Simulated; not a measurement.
Run report: Sr8Ti7PO20, geometry relaxation (part 1 of 4)

System: Sr8Ti7PO20 (defect cell, 36 atoms in the cell).
Method: DFT PBE, scalar-relativistic, plane waves, PAW, spin-polarised.

The structure derives from a Materials Project entry. Figures and captions count atoms from 1; the log counts them from 0 in places.

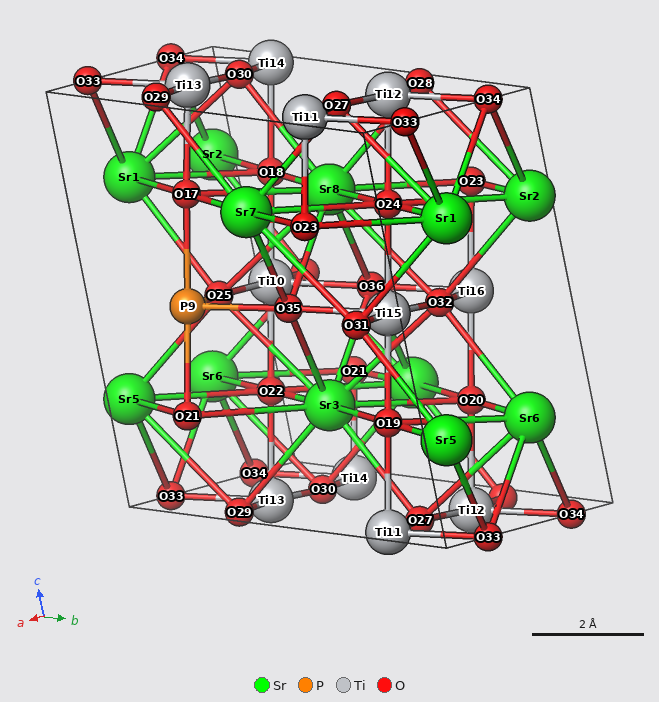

*The structure as given in the input (ball-and-stick view of the cell of the calculation, seen slightly off an axis; atoms are numbered from 1 in the order of the input). An atom can appear more than once, as a periodic image.*

## Key numbers

```json
{"quantity": "outcome", "value": "converged"}
{"quantity": "electrons treated", "value": "289"}
{"quantity": "free energy", "value": "−58006.4805 eV"}
{"quantity": "Fermi energy", "value": "11.597 eV"}
{"quantity": "net moment of the cell", "value": "−0.52 μB"}
{"quantity": "integrated absolute moment", "value": "0.71 μB"}
{"quantity": "final volume", "value": "489.65 Å³"}
{"quantity": "largest force (length of the vector) at the end", "value": "0.029 eV/Å"}
{"quantity": "hardware", "value": "4 threads of Arm Neoverse V1, 24 GiB of memory available, shared host"}
{"quantity": "wall time", "value": "16 min (CPU time 63 min)"}
{"quantity": "peak memory", "value": "2.7 GiB"}
```

The k-point mesh is coarse for a cell of this size, so the results may not be converged.

## Input file
```yaml
crystal:
  lattice:
    - [0.0, 0.0, -7.880074]
    - [7.81546, 0.0, -3.940037]
    - [0.0, -7.950674, -3.940037]
  atoms:
    - { symbol: Sr, position: [0.623248, 0.0, 0.753504] }
    - { symbol: Sr, position: [0.123248, 0.0, 0.753504] }
    - { symbol: Sr, position: [0.623248, 0.5, 0.253504] }
    - { symbol: Sr, position: [0.123248, 0.5, 0.253504] }
    - { symbol: Sr, position: [0.876752, 0.0, 0.246496] }
    - { symbol: Sr, position: [0.376752, 0.0, 0.246496] }
    - { symbol: Sr, position: [0.876752, 0.5, 0.746496] }
    - { symbol: Sr, position: [0.376752, 0.5, 0.746496] }
    - { symbol: P, position: [0.8720536433, 0.2463627606, 0.4940160331], spin: 0.5 }
    - { symbol: Ti, position: [0.3748, 0.250399, 0.5] }
    - { symbol: Ti, position: [0.8748, 0.750399, 0.0] }
    - { symbol: Ti, position: [0.3748, 0.750399, 0.0] }
    - { symbol: Ti, position: [0.6252, 0.249601, 0.0] }
    - { symbol: Ti, position: [0.1252, 0.249601, 0.0] }
    - { symbol: Ti, position: [0.6252, 0.749601, 0.5] }
    - { symbol: Ti, position: [0.1252, 0.749601, 0.5] }
    - { symbol: O, position: [0.753488637, 0.2480344918, 0.7516158644], spin: 0.5 }
    - { symbol: O, position: [0.25, 0.25, 0.75] }
    - { symbol: O, position: [0.75, 0.75, 0.25] }
    - { symbol: O, position: [0.25, 0.75, 0.25] }
    - { symbol: O, position: [0.004021941, 0.2490687276, 0.2444661934], spin: 0.5 }
    - { symbol: O, position: [0.5, 0.25, 0.25] }
    - { symbol: O, position: [0.0, 0.75, 0.75] }
    - { symbol: O, position: [0.5, 0.75, 0.75] }
    - { symbol: O, position: [0.642190301, 0.2242130294, 0.4932636721], spin: 0.5 }
    - { symbol: O, position: [0.1369734654, 0.2311305066, 0.4938869536], spin: 0.5 }
    - { symbol: O, position: [0.637402, 0.725197, 0.0] }
    - { symbol: O, position: [0.137402, 0.725197, 0.0] }
    - { symbol: O, position: [0.862598, 0.274803, 0.0] }
    - { symbol: O, position: [0.362598, 0.274803, 0.0] }
    - { symbol: O, position: [0.862598, 0.774803, 0.5] }
    - { symbol: O, position: [0.362598, 0.774803, 0.5] }
    - { symbol: O, position: [0.75, 0.0, 0.0] }
    - { symbol: O, position: [0.25, 0.0, 0.0] }
    - { symbol: O, position: [0.7502132387, 0.5022178377, 0.5013199816], spin: 0.5 }
    - { symbol: O, position: [0.25, 0.5, 0.5] }
magnetization:
  spin_polarized: true
basis:
  ecutwfc: 420
  fft_grid_basis: typed
kpoints:
  mp_grid: { grid: [2, 2, 2] }
hamiltonian:
  xc: pbe
  pseudopotentials: { kind: paw }
scf:
  occupations: { method: gaussian, width: 0.05 }
output:
  forces: true
  stress: false
  eigenvalues: false
  bader: false
  write_density: false
  volumetric_format: npy
  populations: true
relax:
  adjacent_minimum: "off"
  max_steps: 30
  f_tol: 0.05
```

Launch command:
```bash
dft run input.yaml --threads 4 --pin off --max-ram 10240MiB --backend cpu --events-out ev --progress --plain --runs-dir out
```

## Output
```
settings of this run that can trade accuracy for cost: output.eigenvalues: false. Do not mix this run's numbers with those of runs without the same settings; the input reference describes each key
Engine: dft, aarch64-unknown-linux-gnu
Pseudopotentials: kind: paw
Pseudopotential: Sr, paw, valence charge 10, recommended cutoff 420 eV (normal), Sr.paw
Pseudopotential: P, paw, valence charge 5, recommended cutoff 420 eV (normal), P.paw
Pseudopotential: Ti, paw, valence charge 12, recommended cutoff 420 eV (normal), Ti.paw
Pseudopotential: O, paw, valence charge 6, recommended cutoff 420 eV (normal), O.paw
Functional definition: PBE
  parameter kappa = 0.804
  parameter beta = 0.06672455060314922
  exchange = pbe_x(kappa = kappa, mu = beta*pi^2/3)
  correlation = pbe_c(beta = beta)
Crystal: 36 atoms, lattice volume = 489.653 Å³
Basis set: ecut = 420 eV, 9581 PW (Γ), exchange–correlation on 108×120×120 points (8 copies of the dense FFT grid, shifted against one another)
Bands: 182, of which v1, the nominal top of the filled ones, is band 145 counted from 1 (144 counted from 0)
Symmetry: 1 space group operations
Space group: P1 (ITA 1), of the structure as read, at distance tolerance 7.9e-5 Å
Magnetic group: BNS 1.1 (UNI 1), of the structure as read, at distance tolerance 7.9e-5 Å
k-points: 8
Non-local potential: Sr, projectors of the file, l = 0: 3, l = 1: 2, l = 2: 2
Non-local potential: P, projectors of the file, l = 0: 2, l = 1: 2, l = 2: 2
Non-local potential: Ti, projectors of the file, l = 0: 3, l = 1: 2, l = 2: 3, l = 3: 1
Non-local potential: O, projectors of the file, l = 0: 2, l = 1: 2, l = 2: 1
PAW form: soft (Blöchl's): semilocal exchange-correlation on the pseudo side does not see the compensation charge
PAW one-centre angular grid: Sr, 110 points (default); XC on 64 Gauss nodes
PAW one-centre angular grid: P, 110 points (default); XC on 64 Gauss nodes
PAW one-centre angular grid: Ti, 590 points (default); XC on 64 Gauss nodes
PAW one-centre angular grid: O, 110 points (default); XC on 64 Gauss nodes
Initial density: superposition of atomic densities (chi_scale 0.1, normalization cell, long waves kept (reshape's long-wave potential 0.17 eV rms))
Starting moments: Σ|m| = 3 μB on 6 of 36 sites
Initial wavefunctions: pseudopotential atomic-orbital guess
Functional: x = pbe(κ = 0.804, μ = 0.2195149727645171), c = pbe(β = 0.06672455060314922)
SCF iter   1: F=—  HF=-58014.220909 eV  |F-HF|=—  |Δ(HF+E_count)|=         —  Δρ=5.07e-2 (↑5.07e-2 ↓3.65e-2)  dr2=8.45e1  dr2_m=5.33e-1  M=0.563 μB ∫|m|=1.409 μB  β_m=0.30  ethr=3.10e-3  ⟨swp⟩=7.4  Hψ=14046  notcnv=0  defer=67
Mixer restart at iter 1: flushing history
preconditioner: auto → Kerker (q_TF=auto, 2.499 Å⁻¹)  [metal: Δε(μ)=0.004 eV  Ē_g=12.088 eV  σ=0.050 eV  W_gap=0.04  n_scr=142 (ndim 8)  ℏωp=24.7 eV  f_vac=0.000  D(μ)=19.31/eV (n_scr^D=150)]
spin=Collinear: Kerker preconditioning applied to the charge; magnetization (m = ρ↑ − ρ↓) channel mixes plain (no charge-response kernel on spin).
SCF iter   2: F=—  HF=-58004.328688 eV  |F-HF|=—  |Δ(HF+E_count)|=    9.89e0  Δρ=2.71e-2 (↑2.71e-2 ↓1.99e-2)  dr2=3.30e1  dr2_m=3.20e-1  M=0.399 μB ∫|m|=1.043 μB  β_m=0.42  ethr=3.10e-3  ⟨swp⟩=3.0  Hψ=4747  notcnv=0  defer=443
SCF iter   3: F=—  HF=-58002.892924 eV  |F-HF|=—  |Δ(HF+E_count)|=    1.44e0  Δρ=1.73e-2 (↑1.56e-2 ↓1.73e-2)  dr2=1.24e1  dr2_m=1.37e-1  M=0.205 μB ∫|m|=0.586 μB  β_m=0.47  ethr=3.10e-3  ⟨swp⟩=3.9  Hψ=4625  notcnv=0  defer=470
SCF iter   4: F=—  HF=-58004.663825 eV  |F-HF|=—  |Δ(HF+E_count)|=    1.77e0  Δρ=1.03e-2 (↑9.54e-3 ↓1.03e-2)  dr2=3.33e0  dr2_m=3.72e-2  M=-0.066 μB ∫|m|=0.345 μB  β_m=0.47  ethr=3.10e-3  ⟨swp⟩=3.6  Hψ=4506  notcnv=0  defer=462
SCF iter   5: F=—  HF=-58004.681956 eV  |F-HF|=—  |Δ(HF+E_count)|=   1.81e-2  Δρ=5.62e-3 (↑5.22e-3 ↓5.62e-3)  dr2=8.80e-1  dr2_m=3.92e-3  M=-0.097 μB ∫|m|=0.246 μB  β_m=0.50  ethr=1.15e-3  ⟨swp⟩=4.2  Hψ=4661  notcnv=0  defer=461
SCF iter   6: F=—  HF=-58004.762213 eV  |F-HF|=—  |Δ(HF+E_count)|=   8.03e-2  Δρ=4.79e-3 (↑4.64e-3 ↓4.79e-3)  dr2=9.51e-1  dr2_m=1.08e-3  M=-0.078 μB ∫|m|=0.196 μB  β_m=0.48  ethr=3.04e-4  ⟨swp⟩=4.4  Hψ=3763  notcnv=0  defer=451
SCF iter   7: F=—  HF=-58004.766959 eV  |F-HF|=—  |Δ(HF+E_count)|=         —  Δρ=2.84e-3 (↑2.47e-3 ↓2.84e-3)  dr2=1.88e-1  dr2_m=9.67e-4  M=-0.181 μB ∫|m|=0.255 μB  β_m=0.48  ethr=3.04e-4  ⟨swp⟩=3.1  Hψ=3281  notcnv=0  defer=446
Mixer restart at iter 7: flushing history
SCF iter   8: F=—  HF=-58004.771755 eV  |F-HF|=—  |Δ(HF+E_count)|=   4.80e-3  Δρ=2.08e-3 (↑1.97e-3 ↓2.08e-3)  dr2=1.99e-1  dr2_m=5.30e-4  M=-0.188 μB ∫|m|=0.258 μB  β_m=0.43  ethr=6.52e-5  ⟨swp⟩=3.6  Hψ=5531  notcnv=0  defer=441
SCF iter   9: F=—  HF=-58004.764704 eV  |F-HF|=—  |Δ(HF+E_count)|=   7.05e-3  Δρ=1.14e-3 (↑1.10e-3 ↓1.14e-3)  dr2=4.63e-2  dr2_m=1.13e-3  M=-0.262 μB ∫|m|=0.322 μB  β_m=0.67  ethr=6.52e-5  ⟨swp⟩=2.7  Hψ=3205  notcnv=0  defer=432
SCF iter  10: F=—  HF=-58004.769846 eV  |F-HF|=—  |Δ(HF+E_count)|=   5.14e-3  Δρ=1.80e-3 (↑1.58e-3 ↓1.80e-3)  dr2=1.47e-1  dr2_m=3.83e-4  M=-0.304 μB ∫|m|=0.374 μB  β_m=0.67  ethr=1.60e-5  ⟨swp⟩=2.9  Hψ=4399  notcnv=0  defer=427
SCF iter  11: F=—  HF=-58004.768785 eV  |F-HF|=—  |Δ(HF+E_count)|=   1.06e-3  Δρ=2.09e-3 (↑1.18e-3 ↓2.09e-3)  dr2=6.89e-2  dr2_m=5.31e-3  M=-0.621 μB ∫|m|=0.682 μB  β_m=0.54  ethr=1.60e-5  ⟨swp⟩=2.2  Hψ=4407  notcnv=0  defer=423
SCF iter  12: F=—  HF=-58004.767451 eV  |F-HF|=—  |Δ(HF+E_count)|=   1.33e-3  Δρ=1.17e-3 (↑1.15e-3 ↓1.17e-3)  dr2=1.23e-2  dr2_m=4.78e-3  M=-0.743 μB ∫|m|=0.821 μB  β_m=0.39  ethr=1.60e-5  ⟨swp⟩=2.0  Hψ=3781  notcnv=0  defer=424
SCF iter  13: F=—  HF=-58004.771364 eV  |F-HF|=—  |Δ(HF+E_count)|=   3.91e-3  Δρ=1.31e-3 (↑1.11e-3 ↓1.31e-3)  dr2=1.31e-2  dr2_m=5.54e-3  M=-0.929 μB ∫|m|=1.033 μB  β_m=0.38  ethr=4.27e-6  ⟨swp⟩=1.9  Hψ=3479  notcnv=0  defer=425
SCF iter  14: F=—  HF=-58004.775655 eV  |F-HF|=—  |Δ(HF+E_count)|=   4.29e-3  Δρ=1.02e-3 (↑9.70e-4 ↓1.02e-3)  dr2=5.52e-3  dr2_m=4.05e-3  M=-1.077 μB ∫|m|=1.221 μB  β_m=0.65  ethr=4.27e-6  ⟨swp⟩=2.0  Hψ=3089  notcnv=0  defer=427
SCF iter  15: F=—  HF=-58004.782290 eV  |F-HF|=—  |Δ(HF+E_count)|=   6.64e-3  Δρ=8.64e-4 (↑3.39e-4 ↓8.64e-4)  dr2=6.04e-3  dr2_m=1.07e-3  M=-1.222 μB ∫|m|=1.459 μB  β_m=0.92  ethr=1.91e-6  ⟨swp⟩=2.6  Hψ=5271  notcnv=0  defer=422
SCF iter  16: F=—  HF=-58004.783619 eV  |F-HF|=—  |Δ(HF+E_count)|=   1.33e-3  Δρ=8.85e-4 (↑6.59e-4 ↓8.85e-4)  dr2=1.17e-2  dr2_m=1.25e-3  M=-1.313 μB ∫|m|=1.659 μB  β_m=0.94  ethr=1.91e-6  ⟨swp⟩=2.7  Hψ=5420  notcnv=0  defer=429
SCF iter  17: F=—  HF=-58004.783626 eV  |F-HF|=—  |Δ(HF+E_count)|=   6.62e-6  Δρ=5.44e-4 (↑2.22e-4 ↓5.44e-4)  dr2=3.33e-3  dr2_m=3.46e-4  M=-1.252 μB ∫|m|=1.533 μB  β_m=0.82  ethr=1.91e-6  ⟨swp⟩=2.3  Hψ=5395  notcnv=0  defer=422
SCF iter  18: F=—  HF=-58004.783682 eV  |F-HF|=—  |Δ(HF+E_count)|=   5.65e-5  Δρ=3.15e-4 (↑1.90e-4 ↓3.15e-4)  dr2=9.33e-4  dr2_m=1.89e-4  M=-1.258 μB ∫|m|=1.549 μB  β_m=0.79  ethr=1.15e-6  ⟨swp⟩=2.0  Hψ=4583  notcnv=0  defer=423
SCF iter  19: F=—  HF=-58004.783923 eV  |F-HF|=—  |Δ(HF+E_count)|=   2.41e-4  Δρ=3.61e-4 (↑1.83e-4 ↓3.61e-4)  dr2=9.20e-4  dr2_m=2.38e-4  M=-1.312 μB ∫|m|=1.661 μB  β_m=0.73  ethr=3.23e-7  ⟨swp⟩=3.5  Hψ=5327  notcnv=0  defer=426
SCF iter  20: F=—  HF=-58004.784010 eV  |F-HF|=—  |Δ(HF+E_count)|=   8.66e-5  Δρ=1.62e-4 (↑1.22e-4 ↓1.62e-4)  dr2=2.33e-4  dr2_m=6.77e-5  M=-1.298 μB ∫|m|=1.635 μB  β_m=0.86  ethr=3.18e-7  ⟨swp⟩=2.0  Hψ=3582  notcnv=0  defer=426
SCF iter  21: F=—  HF=-58004.784117 eV  |F-HF|=—  |Δ(HF+E_count)|=   1.07e-4  Δρ=1.48e-4 (↑8.92e-5 ↓1.48e-4)  dr2=3.23e-4  dr2_m=2.25e-5  M=-1.289 μB ∫|m|=1.620 μB  β_m=0.80  ethr=8.07e-8  ⟨swp⟩=2.1  Hψ=4941  notcnv=0  defer=426
SCF iter  22: F=—  HF=-58004.784159 eV  |F-HF|=—  |Δ(HF+E_count)|=   4.25e-5  Δρ=9.36e-5 (↑4.34e-5 ↓9.36e-5)  dr2=1.51e-4  dr2_m=7.14e-6  M=-1.295 μB ∫|m|=1.637 μB  β_m=0.77  ethr=8.07e-8  ⟨swp⟩=2.1  Hψ=5158  notcnv=0  defer=426
SCF iter  23: F=—  HF=-58004.784161 eV  |F-HF|=—  |Δ(HF+E_count)|=   1.61e-6  Δρ=6.01e-5 (↑2.04e-5 ↓6.01e-5)  dr2=5.95e-5  dr2_m=3.56e-6  M=-1.296 μB ∫|m|=1.641 μB  β_m=0.80  ethr=5.24e-8  ⟨swp⟩=2.0  Hψ=3861  notcnv=0  defer=426
SCF iter  24: F=—  HF=-58004.784171 eV  |F-HF|=—  |Δ(HF+E_count)|=   9.52e-6  Δρ=5.17e-5 (↑2.99e-5 ↓5.17e-5)  dr2=4.26e-5  dr2_m=2.68e-6  M=-1.297 μB ∫|m|=1.649 μB  β_m=0.73  ethr=2.06e-8  ⟨swp⟩=2.7  Hψ=5141  notcnv=0  defer=426
SCF iter  25: F=—  HF=-58004.784169 eV  |F-HF|=—  |Δ(HF+E_count)|=   1.12e-6  Δρ=2.87e-5 (↑1.46e-5 ↓2.87e-5)  dr2=1.05e-5  dr2_m=8.65e-7  M=-1.297 μB ∫|m|=1.651 μB  β_m=0.71  ethr=1.47e-8  ⟨swp⟩=2.0  Hψ=3635  notcnv=0  defer=426
SCF iter  26: F=-58004.784167 eV  HF=-58004.784170 eV  |F-HF|=3.14e-6  |Δ(HF+E_count)|=   7.02e-7  Δρ=1.44e-5 (↑1.00e-5 ↓1.44e-5)  dr2=3.87e-6  dr2_m=2.22e-7  M=-1.297 μB ∫|m|=1.652 μB  ethr=3.62e-9  ⟨swp⟩=2.0  Hψ=8159  notcnv=0
SCF 1 converged in 26 iterations: F = -58004.784167 eV  dr2 = 3.87e-6
  greatest PAW one-centre occupation: 0.999 electrons in one spin orbital (limit 2), on the Ti atom at site 13 (counted from 0), in its partial waves of l = 0
relax step   1: F+E_penalty+E_count = -58004.78416703 eV  Δ(F+E_penalty+E_count) = +0.000e0 eV  max|allowed force component| = 1.414e0 eV/Å  Δτ_max = 0.0000 Å  (26 SCF iters, dr2 threshold 6.25e-5 eV, accepted)
Initial density: handed on by an earlier stage of this run
Starting moments: Σ|m| = 3 μB on 6 of 36 sites; this step starts from the density that it was given
Initial wavefunctions: those handed on with the density
iter 1 solved again at ethr=1.90e-3 eV; its pass at ethr=3.10e-3 eV (dr2=5.48e0 eV) is discarded
```
